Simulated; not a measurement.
Single-point calculation, with input and output: Si

- system: Si (slab, 24 atoms in the cell)
- method: DFT PBE, scalar-relativistic, plane waves, PAW, no spin polarisation

The structure derives from an entry of the Crystallography Open Database. It belongs to a series of runs on one base structure; here: the substrate alone at its places in the stack. Figures and captions count atoms from 1; the log counts them from 0 in places.

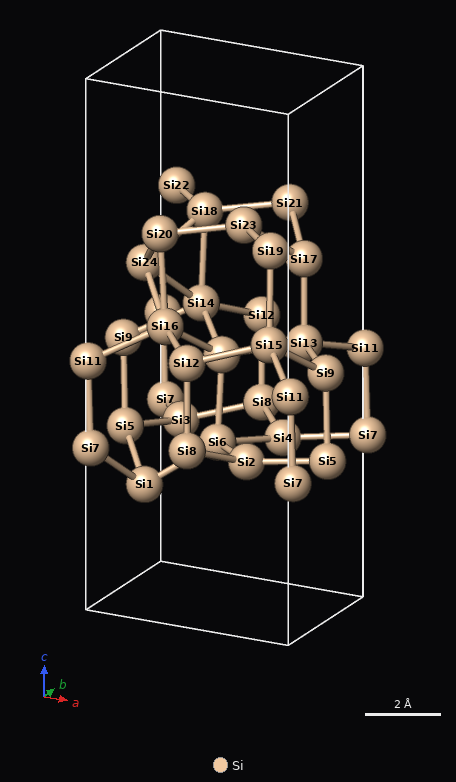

**Figure 1.** The input geometry (ball-and-stick view of the cell of the calculation, with the vacuum cut short, seen slightly off an axis; atoms are numbered from 1 in the order of the input). Near neighbours in the crystal (not all of them lie inside the picture): Si has 3 Si at 2.32 to 2.44 Å; Si has 4 Si at 2.30 to 2.55 Å; Si has 5 Si at 2.38 to 2.57 Å; Si has 6 Si at 2.47 to 2.57 Å.

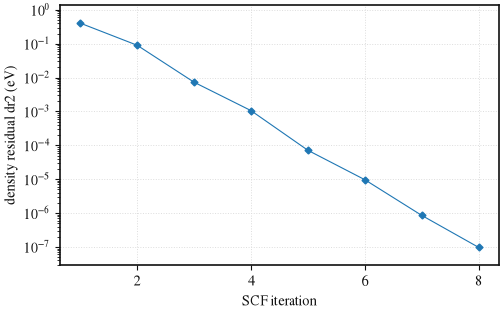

**Figure 2.** Convergence of the self-consistent field: density residual dr2 against the SCF iteration. The residual falls at every step.

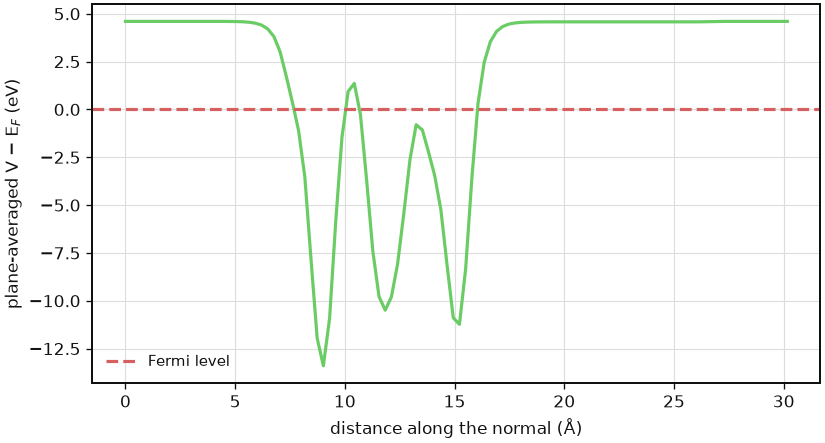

**Figure 3.** Plane average of the electrostatic potential energy of an electron across the cell, from the Fermi level. The vacuum level lies 4.58 eV above the Fermi level on the upper side and 4.60 eV on the lower.

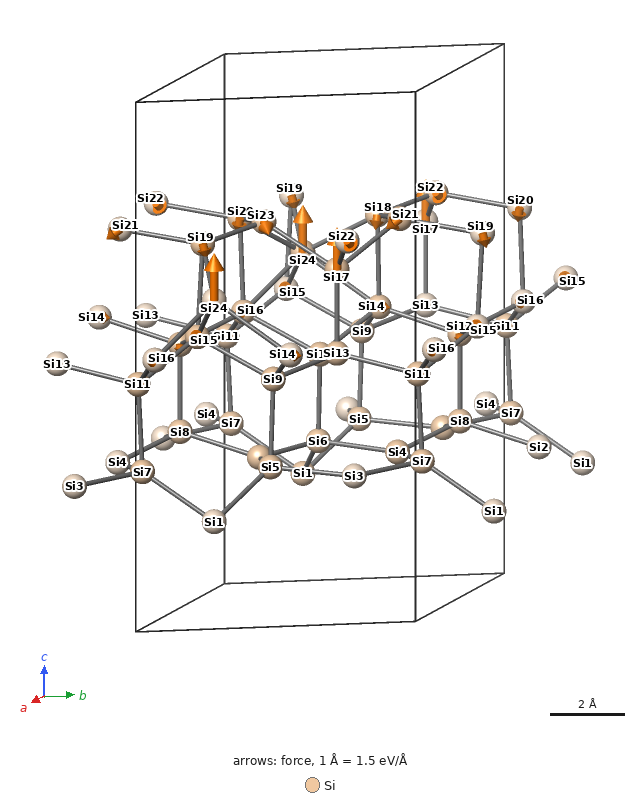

**Figure 4.** Forces on the atoms as orange arrows (ball-and-stick view of the cell of the calculation, with the vacuum cut short, seen slightly off an axis; neighbours outside the cell are drawn fainter; atoms are numbered from 1 in the order of the input); the smallest are left out. The largest act on Si24 (1.96 eV/Å); Si17 (1.75 eV/Å); Si21, Si22, Si23 (0.73 eV/Å); Si18, Si19, Si20 (0.63 eV/Å). The geometry is not a stationary point of this energy.

These pictures come from the run below.

Input file:
```yaml
crystal:
  lattice:
    - [7.7354122101, 0.0, 0.0]
    - [-3.8677061051, 6.6990634827, 0.0]
    - [0.0, 0.0, 30.4455602267]
  atoms:
    - { symbol: Si, position: [0.1666666667, 0.3333333333, 0.2544416277] }
    - { symbol: Si, position: [0.6697710478, 0.336860438, 0.2908659737] }
    - { symbol: Si, position: [0.163139562, 0.8329106099, 0.2908659737] }
    - { symbol: Si, position: [0.6670893901, 0.8302289522, 0.2908659737] }
    - { symbol: Si, position: [0.0149743002, 0.48644502, 0.2957861806] }
    - { symbol: Si, position: [0.4714707198, 0.4850256998, 0.2957861806] }
    - { symbol: Si, position: [0.01355498, 0.0285292802, 0.2957861806] }
    - { symbol: Si, position: [0.5, 0.0, 0.3099623238] }
    - { symbol: Si, position: [0.0036305806, 0.4928719578, 0.3745740327] }
    - { symbol: Si, position: [0.4892413772, 0.4963694194, 0.3745740327] }
    - { symbol: Si, position: [0.0071280422, 0.0107586228, 0.3745740327] }
    - { symbol: Si, position: [0.5, 0.0, 0.3886556403] }
    - { symbol: Si, position: [0.8333333333, 0.6666666667, 0.3888364482] }
    - { symbol: Si, position: [0.3276824287, 0.6566658767, 0.4088789705] }
    - { symbol: Si, position: [0.8433341233, 0.171016552, 0.4088789705] }
    - { symbol: Si, position: [0.328983448, 0.1723175713, 0.4088789705] }
    - { symbol: Si, position: [0.8333333333, 0.6666666667, 0.4644355957] }
    - { symbol: Si, position: [0.3465038204, 0.6566319108, 0.4926537562] }
    - { symbol: Si, position: [0.8433680892, 0.1898719096, 0.4926537562] }
    - { symbol: Si, position: [0.3101280904, 0.1534961796, 0.4926537562] }
    - { symbol: Si, position: [0.6959698165, 0.8478650293, 0.5027082394] }
    - { symbol: Si, position: [0.1518952128, 0.8040301835, 0.5027082394] }
    - { symbol: Si, position: [0.6521349707, 0.3481047872, 0.5027082394] }
    - { symbol: Si, position: [0.1666666667, 0.3333333333, 0.4542379987] }
basis:
  ecutwfc: 420
kpoints:
  mp_grid: { grid: [6, 6, 1] }
hamiltonian:
  xc: pbe
scf:
  occupations: { method: gaussian, width: 0.1 }
output:
  forces: true
  stress: true
  eigenvalues: true
efield:
  axis: 3
  dipole_correction: true
  ramp_width: 0.04
```

Launched with:
```bash
dft run input.yaml --threads 8 --pin off --max-ram 20480MiB --backend cpu --events-out ev --progress --plain --runs-dir out
```

Log:
```
Engine: dft, x86_64-unknown-linux-gnu
Pseudopotentials: kind: paw
Pseudopotential: Si, paw, valence charge 4, recommended cutoff 420 eV (normal), Si.paw
Functional definition: PBE
  parameter kappa = 0.804
  parameter beta = 0.06672455060314922
  exchange = pbe_x(kappa = kappa, mu = beta*pi^2/3)
  correlation = pbe_c(beta = beta)
Crystal: 24 atoms, lattice volume = 1577.689 Å³
Basis set: ecut = 420 eV, 30767 PW (Γ), exchange–correlation on 108×108×432 points (8 copies of the dense FFT grid, shifted against one another)
Bands: 72, of which v1, the nominal top of the filled ones, is band 48 counted from 1 (47 counted from 0)
Symmetry: 3 space group operations
Space group: P3 (ITA 143), of the structure as read, at distance tolerance 1.2e-4 Å
k-points: 8 of 36 (time reversal used)
Non-local potential: Si, projectors of the file, l = 0: 2, l = 1: 2, l = 2: 2
PAW form: soft (Blöchl's): semilocal exchange-correlation on the pseudo side does not see the compensation charge
PAW one-centre angular grid: Si, 110 points (default); XC on 64 Gauss nodes
Initial density: superposition of atomic densities (neutral atoms: chi_scale 0, normalization atom), corrected by the library's trained network
Initial wavefunctions: pseudopotential atomic-orbital guess
Functional: x = pbe(κ = 0.804, μ = 0.2195149727645171), c = pbe(β = 0.06672455060314922)
SCF iter   1: F=—  HF=-15248.435744 eV  |F-HF|=—  |Δ(HF+E_count)|=         —  Δρ=2.08e-3  dr2=4.05e-1  ethr=1.77e-3  p=0.067 e·Å  D=7.70e-3 V/Å  ΔV_dip=-0.23 eV  dr2_dipole=9.17e-2  V_vac-E_F(+/−)=4.52/4.75 eV  ⟨swp⟩=10.5  Hψ=3647  notcnv=0  defer=4
efield: sawtooth ramp at fractional position 0.8586 (placed from the atoms, in the widest stretch of the axis that holds none; the zero of the levels goes with the place), width 0.0400; the density the first Hamiltonian is built on has a dipole p = 0.067 e·Å; the dipole correction subtracts the counter field D = 7.70e-3 V/Å, which shifts the + side's vacuum level by -0.23 eV against the − side's; the planar-averaged density in the ramp window peaks in size at 5.1e-7 e/Å³
preconditioner: auto → LDOS  [metal: Δε(μ)=0.094 eV  Ē_g=7.254 eV  σ=0.100 eV  W_gap=0.46  n_scr=124 (ndim 8)  ℏωp=9.2 eV  f_vac=0.628  D(μ)=7.52/eV (n_scr^D=8)  β→1.0]
SCF iter   2: F=—  HF=-15248.418620 eV  |F-HF|=—  |Δ(HF+E_count)|=   1.71e-2  Δρ=9.66e-4  dr2=9.01e-2  ethr=4.22e-4  p=0.005 e·Å  D=5.65e-4 V/Å  ΔV_dip=-0.02 eV  dr2_dipole=1.59e-2  V_vac-E_F(+/−)=4.60/4.62 eV  ⟨swp⟩=2.1  Hψ=987  notcnv=0  defer=22
SCF iter   3: F=—  HF=-15248.409403 eV  |F-HF|=—  |Δ(HF+E_count)|=   9.22e-3  Δρ=2.98e-4  dr2=7.30e-3  ethr=9.38e-5  p=0.012 e·Å  D=1.34e-3 V/Å  ΔV_dip=-0.04 eV  dr2_dipole=4.56e-4  V_vac-E_F(+/−)=4.58/4.62 eV  ⟨swp⟩=2.1  Hψ=670  notcnv=0  defer=22
SCF iter   4: F=—  HF=-15248.408831 eV  |F-HF|=—  |Δ(HF+E_count)|=   5.72e-4  Δρ=1.11e-4  dr2=1.06e-3  ethr=7.60e-6  p=0.010 e·Å  D=1.15e-3 V/Å  ΔV_dip=-0.04 eV  dr2_dipole=8.10e-5  V_vac-E_F(+/−)=4.58/4.62 eV  ⟨swp⟩=2.0  Hψ=807  notcnv=0  defer=22
SCF iter   5: F=—  HF=-15248.408708 eV  |F-HF|=—  |Δ(HF+E_count)|=   1.23e-4  Δρ=3.44e-5  dr2=7.14e-5  ethr=1.10e-6  p=0.007 e·Å  D=8.15e-4 V/Å  ΔV_dip=-0.02 eV  dr2_dipole=6.38e-6  V_vac-E_F(+/−)=4.58/4.61 eV  ⟨swp⟩=2.0  Hψ=786  notcnv=0  defer=22
SCF iter   6: F=—  HF=-15248.408757 eV  |F-HF|=—  |Δ(HF+E_count)|=   4.88e-5  Δρ=1.17e-5  dr2=9.68e-6  ethr=7.44e-8  p=0.007 e·Å  D=8.28e-4 V/Å  ΔV_dip=-0.03 eV  dr2_dipole=6.23e-7  V_vac-E_F(+/−)=4.58/4.60 eV  ⟨swp⟩=2.0  Hψ=863  notcnv=0  defer=14
SCF iter   7: F=—  HF=-15248.408759 eV  |F-HF|=—  |Δ(HF+E_count)|=   2.28e-6  Δρ=4.27e-6  dr2=8.56e-7  ethr=1.01e-8  p=0.007 e·Å  D=8.19e-4 V/Å  ΔV_dip=-0.02 eV  dr2_dipole=1.08e-7  V_vac-E_F(+/−)=4.58/4.60 eV  ⟨swp⟩=2.2  Hψ=763  notcnv=0  defer=14
SCF iter   8: F=-15248.408760 eV  HF=-15248.408760 eV  |F-HF|=3.03e-8  |Δ(HF+E_count)|=   7.52e-7  Δρ=1.38e-6  dr2=9.73e-8  ethr=1.04e-10  p=0.007 e·Å  D=8.10e-4 V/Å  ΔV_dip=-0.02 eV  dr2_dipole=3.28e-9  V_vac-E_F(+/−)=4.58/4.60 eV  ⟨swp⟩=20.9  Hψ=4151  notcnv=0
SCF 1 converged in 8 iterations: F = -15248.408760 eV  dr2 = 9.73e-8
  greatest PAW one-centre occupation: 0.694 electrons in one spin orbital (limit 2), on the Si atom at site 0 (counted from 0), in its partial waves of l = 0
SCF converged after 8 iterations
Free energy (F): -15248.408760 eV
Harris-Foulkes:  -15248.408760 eV  (|F-HF|=3.03e-8)
Internal energy: -15248.367831 eV  (E = F + TS)
E sigma→0 (E₀):  -15248.388295 eV
Entropy (-TS):   -0.040929 eV (-1.705 meV/atom)
Fermi energy:    -1.229265 eV
Dipole field:    D = 0.000783 V/Å  (p = 0.006827 e·Å, saw-weighted, corrected)
Work function:   Φ+ = 4.5788 eV   Φ− = 4.6026 eV
Levels:          The Fermi level and band energies are counted from a zero that moves with the ramp; work functions are not
--- Per-component energies (eV) ---
  E_band       = -599.325175
  E_kinetic    = 943.409423
  E_local      = -41587.935585  (includes V_loc(G=0)·N_el)
  E_nonlocal   = 620.028729
  E_hartree    = 20292.140918
  E_xc         = -1312.281007
  E_vxc        = -1104.763526  (∫ρ·V_xc dr)
  E_paw        = -12301.252482  (= ΣΔE_a)
  E_vpaw       = -54.308670  (= ΣTr[D̂ρ^β])
  E_aug_tail   = 0.000155  (compensation charges beyond the density's cutoff)
  E_efield     = 0.000003  (sawtooth field / dipole correction)
  E_vefield    = -0.025851  (∫n·V_field dr)
  E_ewald      = 18097.522015
  E_smearing   = -0.040929  (= −TS)
  E_closure    = -0.000000  (closes the sum)
  Σ components = -15248.408760   (vs F -15248.408760, Δ=0.00e0)
--- Forces (eV/Å), atoms counted from 1 ---
  atom   1  Si    -0.00000000     0.00000000    -0.02629818
  atom   2  Si    -0.07712780     0.05284204    -0.00204880
  atom   3  Si    -0.00719865    -0.09321565    -0.00204880
  atom   4  Si     0.08432644     0.04037361    -0.00204880
  atom   5  Si     0.09673150     0.01241332    -0.01457036
  atom   6  Si    -0.03761550    -0.08997860    -0.01457036
  atom   7  Si    -0.05911600     0.07756528    -0.01457036
  atom   8  Si     0.00000000     0.00000000     0.07123596
  atom   9  Si    -0.06273671     0.08851866    -0.00991775
  atom  10  Si     0.10802776     0.01007225    -0.00991775
  atom  11  Si    -0.04529106    -0.09859091    -0.00991775
  atom  12  Si    -0.00000000     0.00000000    -0.39839033
  atom  13  Si    -0.00000000     0.00000000    -0.03436251
  atom  14  Si    -0.03572231     0.46130058    -0.01540278
  atom  15  Si    -0.38163687    -0.26158671    -0.01540278
  atom  16  Si     0.41735917    -0.19971387    -0.01540278
  atom  17  Si     0.00000000    -0.00000000     1.74700688
  atom  18  Si     0.15354851    -0.03355586    -0.61404020
  atom  19  Si    -0.04771403     0.14975484    -0.61404020
  atom  20  Si    -0.10583448    -0.11619898    -0.61404020
  atom  21  Si     0.08994997    -0.56485411    -0.44972854
  atom  22  Si    -0.53415300     0.20452809    -0.44972854
  atom  23  Si     0.44420302     0.36032602    -0.44972854
  atom  24  Si     0.00000000    -0.00000000     1.95794426
  max |Σ_I F_I| component: 1.08e-5 eV/Å
--- Stress (GPa, compression-positive) ---
       -0.468277       0.000000      -0.000000
       -0.000000      -0.468277       0.000000
       -0.000000       0.000000      -0.255442
  P = ⅓ Tr σ = -0.3973 GPa (-3.973 kbar)
--- Band table (eV; the first three rows and the last of 8) ---
  k-point 0: bands = ["-13.3112", "-12.4176", "-11.1879", "-10.9661", "-10.9583", "-10.9583", "-10.6056", "-10.4544", "-10.4544", "-9.5275", "-9.5059", "-9.5059", "-8.7214", "-8.6110", "-8.6110", "-8.1680", "-8.0054", "-8.0054", "-7.8350", "-7.8350", "-7.7842", "-6.4800", "-4.9734", "-4.9734", "-4.8705", "-4.3843", "-4.2466", "-4.1890", "-4.1890", "-4.0726", "-4.0421", "-4.0421", "-3.8004", "-3.4716", "-3.4716", "-3.0534", "-2.7810", "-2.7002", "-2.7002", "-2.4199", "-2.4199", "-2.1265", "-2.1265", "-2.0177", "-1.8173", "-1.8173", "-1.6068", "-1.6068", "-1.5270", "-0.8760", "-0.8760", "-0.6635", "-0.5080", "-0.5080", "-0.4231", "-0.2397", "-0.2397", "0.2342", "0.3595", "0.5559", "0.8609", "0.9435", "0.9435", "1.1901", "1.1901", "1.2389", "1.4761", "1.4761", "1.6142", "1.6142", "2.0393", "2.0393"]
  k-point 1: bands = ["-13.2367", "-12.3521", "-11.4176", "-11.1256", "-11.0210", "-10.9844", "-10.6857", "-10.4500", "-10.4208", "-9.5870", "-9.4857", "-9.4683", "-8.6881", "-8.5221", "-8.4311", "-8.2108", "-8.1174", "-7.9758", "-7.5663", "-7.5237", "-7.1596", "-6.3992", "-5.4108", "-5.0630", "-4.7900", "-4.6270", "-4.5803", "-4.3463", "-4.2366", "-4.0930", "-4.0755", "-3.8912", "-3.8600", "-3.6966", "-3.4732", "-3.3056", "-3.0999", "-3.0318", "-2.7972", "-2.7342", "-2.5525", "-2.5370", "-2.2114", "-2.1315", "-1.9234", "-1.8413", "-1.5811", "-1.3845", "-1.3144", "-1.0440", "-0.8074", "-0.5396", "-0.3886", "-0.1632", "-0.0881", "0.1014", "0.2014", "0.5526", "0.6553", "0.7166", "0.9695", "1.0194", "1.0875", "1.2017", "1.3351", "1.4419", "1.5454", "1.6189", "1.7571", "1.8007", "2.0880", "2.1999"]
  k-point 2: bands = ["-13.0235", "-12.2377", "-11.8801", "-11.2989", "-11.1194", "-11.0273", "-10.8326", "-10.4696", "-10.3969", "-9.9782", "-9.3874", "-9.3160", "-8.6175", "-8.4559", "-8.2876", "-7.9396", "-7.6828", "-7.4868", "-7.1688", "-7.0413", "-6.5326", "-6.1628", "-5.6023", "-5.3128", "-5.1582", "-5.0908", "-4.9049", "-4.6093", "-4.5235", "-4.4357", "-4.3115", "-4.1837", "-4.0740", "-3.8871", "-3.8579", "-3.6642", "-3.4780", "-3.2965", "-3.2005", "-3.0276", "-2.7274", "-2.6584", "-2.3291", "-2.2455", "-2.0260", "-1.7908", "-1.6135", "-1.2479", "-1.1093", "-0.9902", "-0.8243", "-0.4898", "-0.1326", "0.0636", "0.4416", "0.6803", "0.7098", "0.8573", "0.9866", "1.1087", "1.1365", "1.3181", "1.3927", "1.4756", "1.5558", "1.6954", "2.0631", "2.1285", "2.2859", "2.3998", "2.4696", "2.5461"]
  k-point 7: bands = ["-12.6996", "-12.2645", "-12.1255", "-11.5126", "-11.3818", "-11.3381", "-10.2841", "-10.2669", "-10.2163", "-10.1648", "-10.0885", "-9.0968", "-8.8681", "-8.2209", "-8.0795", "-7.4627", "-7.3553", "-7.2830", "-6.7246", "-6.2871", "-6.2289", "-5.8323", "-5.6915", "-5.5872", "-5.4637", "-5.4451", "-5.1967", "-5.1950", "-4.7792", "-4.7231", "-4.5519", "-4.3818", "-3.9890", "-3.9139", "-3.8226", "-3.6071", "-3.5760", "-3.5156", "-3.4942", "-3.4475", "-3.4224", "-3.3900", "-2.7495", "-2.3016", "-2.1007", "-1.9098", "-1.4173", "-1.0224", "-0.8490", "-0.7462", "-0.6701", "-0.5178", "0.3187", "0.6611", "0.7943", "0.9248", "1.0010", "1.3987", "1.5143", "1.6017", "1.6701", "1.7868", "1.8009", "1.8793", "2.0503", "2.0747", "2.1448", "2.3431", "2.3615", "2.4691", "2.5616", "2.6390"]
```

Key numbers:

- outcome: converged
- electrons treated: 96
- free energy: −15248.4088 eV
- work function, top face: 4.58 eV
- work function, bottom face: 4.60 eV
- Fermi energy: −1.229 eV
- gap on the k-point mesh: none (metallic)
- work function (upper face): 4.58 eV
- largest force (length of the vector): 1.958 eV/Å
- hardware: 8 threads of Intel Xeon (Granite Rapids), 32 GiB of memory available, shared host
- wall time: 8.7 s (CPU time 60 s)
- peak memory: 4 GiB
